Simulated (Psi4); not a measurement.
# CH3N (methanimine): CAM-B3LYP/cc-pVTZ

What is the energy change on altering one bond length of CH3N (methanimine) at CAM-B3LYP/cc-pVTZ? 

The calculation is run with Psi4 1.11.

6 further runs of the same task are left out: 3 that didn't finish, 3 set aside as unsound or not needed.

**The experiment to reproduce.**

NIST CCCBDB quotes, for the gas: dipole moment 2 D.

How close the calculation comes is told below.

### 1 The structure to begin with

CH3N has 5 atoms, charge 0, and is taken as a singlet. SMILES: `C=N`. The coordinates come from a PBE0-D4/def2-TZVP relaxation.

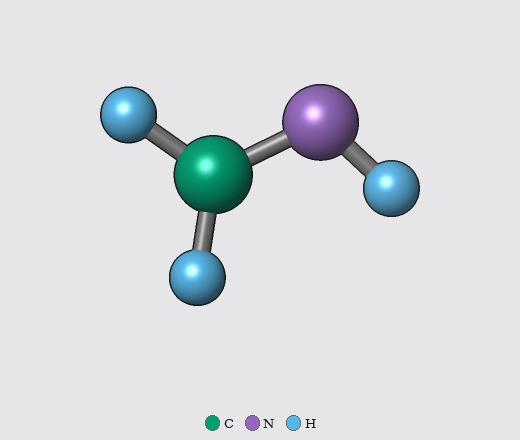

The structure, seen from a chosen angle (carbon teal, nitrogen purple, hydrogen blue).

### 2 The energy at CAM-B3LYP/cc-pVTZ

Input file calc.inp:

```
memory 1600 mb

molecule system {
  0 1
  C
  N 1 1.26057
  H 1 1.096289 2 124.89042
  H 1 1.091746 3 116.2758 2 179.9989
  H 2 1.020748 1 110.97286 4 179.99943
  units angstrom
  symmetry c1
  no_reorient
  no_com
}

set {
  basis                cc-pVTZ
  puream               true
  e_convergence        1e-09
  d_convergence        1e-08
  scf_type             pk
  dft_radial_points    99
  dft_spherical_points 590
}

energy_value, wavefunction = energy("cam-b3lyp", return_wfn=True)
oeprop(wavefunction, "QUADRUPOLE", "DIPOLE", "LOWDIN_CHARGES")
```

Run with:

```console
psi4 calc.inp calc.out -n 1
```

calc.out:

```text
[...]
  Running in c1 symmetry.
[...]
  Nuclear repulsion =   33.051912446804280
[...]
  Multiplicity = 1
[...]
  Nalpha       = 8
  Nbeta        = 8
[...]
    Number of basis functions: 102
[...]
   @RKS iter   1:   -94.46582622267709   -4.35164e-01   5.75718e-03 DIIS/ADIIS
[...]
   @RKS iter  10:   -94.61600811003801   -7.90124e-12   5.01994e-09 DIIS
[...]
    Orbital Energies [Eh]
    ---------------------
    Doubly Occupied:
       1A    -14.387197     2A    -10.295230     3A     -0.991267
       4A     -0.698337     5A     -0.576673     6A     -0.501135
       7A     -0.402976     8A     -0.337703
[...]
  @RKS Final Energy:   -94.61600811003801
   => Energetics <=
    Nuclear Repulsion Energy =             33.0519124468042804
    One-Electron Energy =                -192.3493484030930176
    Two-Electron Energy =                  74.3622827523868608
    DFT Exchange-Correlation Energy =      -9.6808549061361511
    Empirical Dispersion Energy =           0.0000000000000000
    VV10 Nonlocal Energy =                  0.0000000000000000
    Total Energy =                        -94.6160081100380097
[...]
 Multipole Moments:
 ------------------------------------------------------------------------------------
     Multipole            Electronic (a.u.)      Nuclear  (a.u.)        Total (a.u.)
 ------------------------------------------------------------------------------------
 L = 1.  Multiply by 2.5417464519 to convert [e a0] to [Debye]
 Dipole X            :          0.0000020            0.0000079            0.0000100
 Dipole Y            :         -0.2089201            0.7525340            0.5436139
 Dipole Z            :          0.7507833           -1.3154888           -0.5647056
 Magnitude           :                                                    0.7838421
 L = 2.  Multiply by 1.3450342976 to convert [e a0^2] to [Debye ang]
 Quadrupole XX       :        -10.1180612            0.0000000          -10.1180612
 Quadrupole XY       :         -0.0001262            0.0001587            0.0000325
[...]
```

It took 47 s on 1 thread of AMD EPYC (Zen 3), shared host; peak memory 0.81 GiB.

### 3 The distorted shape: energy and forces at CAM-B3LYP/cc-pVTZ

Input file run.py:

```python
import psi4

psi4.set_memory(1600000000)
psi4.set_num_threads(1)
psi4.core.set_output_file('psi4.out', False)

mol = psi4.geometry("""
C     -0.44465067    -1.32036298     0.22140220
N      1.17767732     1.23644780    -0.42688913
H     -2.43453228    -1.34700812     0.79720175
H      0.49019685    -3.15415321     0.08118452
H      0.08825021     2.81531398    -0.22412152
units au
symmetry c1
no_reorient
no_com
""")

psi4.set_options({
    'basis': 'cc-pVTZ',
    'puream': True,
    'e_convergence': 1e-09,
    'd_convergence': 1e-08,
    'scf_type': 'pk',
    'dft_radial_points': 99,
    'dft_spherical_points': 590,
})

result, w = psi4.gradient("cam-b3lyp", molecule=mol, return_wfn=True)
psi4.oeprop(w, "WIBERG_LOWDIN_INDICES", "LOWDIN_CHARGES", "DIPOLE")
print('gradient / Eh bohr^-1')
print(result.np.round(6))
print(f'energy = {w.energy():.10f} Eh')
for k, v in sorted(psi4.core.scalar_variables().items()):
    print(f'{k:45s} {v:18.10f}')
```

Run with:

```console
python run.py
```

psi4.out:

```text
[...]
  Running in c1 symmetry.
[...]
  Nuclear repulsion =   28.164236032649178
[...]
  Multiplicity = 1
[...]
  Nalpha       = 8
  Nbeta        = 8
[...]
    Number of basis functions: 102
[...]
   @RKS iter   1:   -94.39172628772279   -8.23744e-01   5.08502e-03 DIIS/ADIIS
[...]
   @RKS iter  11:   -94.51482818170750   -3.38218e-12   2.93987e-09 DIIS
[...]
    Orbital Energies [Eh]
    ---------------------
    Doubly Occupied:
       1A    -14.425948     2A    -10.343474     3A     -0.893671
       4A     -0.735072     5A     -0.533170     6A     -0.485369
       7A     -0.356488     8A     -0.336394
[...]
  @RKS Final Energy:   -94.51482818170750
   => Energetics <=
    Nuclear Repulsion Energy =             28.1642360326491783
    One-Electron Energy =                -182.6410898245496810
    Two-Electron Energy =                  69.4801288325387674
    DFT Exchange-Correlation Energy =      -9.5181032223457631
    Empirical Dispersion Energy =           0.0000000000000000
    VV10 Nonlocal Energy =                  0.0000000000000000
    Total Energy =                        -94.5148281817075002
[...]
  -Total Gradient:
     Atom            X                  Y                   Z
    ------   -----------------  -----------------  -----------------
       1       -0.076961643845    -0.145249935293     0.032443645945
       2        0.076270115642     0.159338929384    -0.033238532747
       3       -0.008289818476    -0.009248480759     0.003044224733
       4       -0.006121713316    -0.013454617253     0.002714885587
       5        0.015102829496     0.008614021646    -0.004964151203
[...]
 Multipole Moments:
 ------------------------------------------------------------------------------------
     Multipole            Electronic (a.u.)      Nuclear  (a.u.)        Total (a.u.)
 ------------------------------------------------------------------------------------
 L = 1.  Multiply by 2.5417464519 to convert [e a0] to [Debye]
 Dipole X            :         -4.5415027            3.7197520           -0.8217507
 Dipole Y            :          0.6162237           -0.9528906           -0.3366669
 Dipole Z            :          1.2662974           -1.0055460            0.2607514
 Magnitude           :                                                    0.9255323
[...]
```

On the terminal:

```text
gradient / Eh bohr^-1
[[-0.076962 -0.14525   0.032444]
 [ 0.07627   0.159339 -0.033239]
 [-0.00829  -0.009248  0.003044]
 [-0.006122 -0.013455  0.002715]
 [ 0.015103  0.008614 -0.004964]]
energy = -94.5148281817 Eh
CURRENT ENERGY                                    -94.5148281817
CURRENT REFERENCE ENERGY                          -94.5148281817
DD SOLVATION ENERGY                                 0.0000000000
DFT FUNCTIONAL TOTAL ENERGY                       -94.5148281817
DFT TOTAL ENERGY                                  -94.5148281817
DFT VV10 ENERGY                                     0.0000000000
DFT XC ENERGY                                      -9.5181032223
GRID ELECTRONS ALPHA                                8.0000000236
GRID ELECTRONS BETA                                 8.0000000236
GRID ELECTRONS TOTAL                               16.0000000472
NUCLEAR REPULSION ENERGY                           28.1642360326
ONE-ELECTRON ENERGY                              -182.6410898245
PCM POLARIZATION ENERGY                             0.0000000000
PE ENERGY                                           0.0000000000
SCF ITERATION ENERGY                              -94.5148281817
SCF ITERATIONS                                     11.0000000000
SCF TOTAL ENERGY                                  -94.5148281817
TWO-ELECTRON ENERGY                                69.4801288325
XC GRID RADIAL POINTS                              99.0000000000
XC GRID SPHERICAL POINTS                          590.0000000000
XC GRID TOTAL POINTS                           280921.0000000000
```

It took 82 s on 1 thread of AMD EPYC (Zen 3), shared host; peak memory 0.79 GiB.

### 4 Summary of results

Level: CAM-B3LYP/cc-pVTZ.

| quantity | value |
| --- | --- |
| first shape: total energy | -94.61601 Eh |
| first shape: dipole moment | 1.99 D |
| first shape: HOMO energy | -9.19 eV |
| first shape: LUMO energy | 0.91 eV |
| first shape: HOMO–LUMO gap | 10.10 eV |
| distorted shape: total energy | -94.51483 Eh |
| distorted shape: dipole moment | 2.35 D |
| distorted shape: HOMO energy | -9.15 eV |
| distorted shape: LUMO energy | -1.21 eV |
| distorted shape: HOMO–LUMO gap | 7.94 eV |
| distorted shape: largest force on an atom | 9.243 eV/Å |
| energy change with the C1–N2 bond stretched from 1.261 to 1.639 Å | 2.753 eV |

**Reading.** With the C1–N2 bond stretched from 1.261 to 1.639 Å the energy rises by 2.75 eV (266 kJ/mol). The first shape isn't relaxed at this level, so the change isn't measured from a minimum. Experiment gives 2.00 D for the dipole moment (NIST CCCBDB), so the computed value is within 0.01 D.
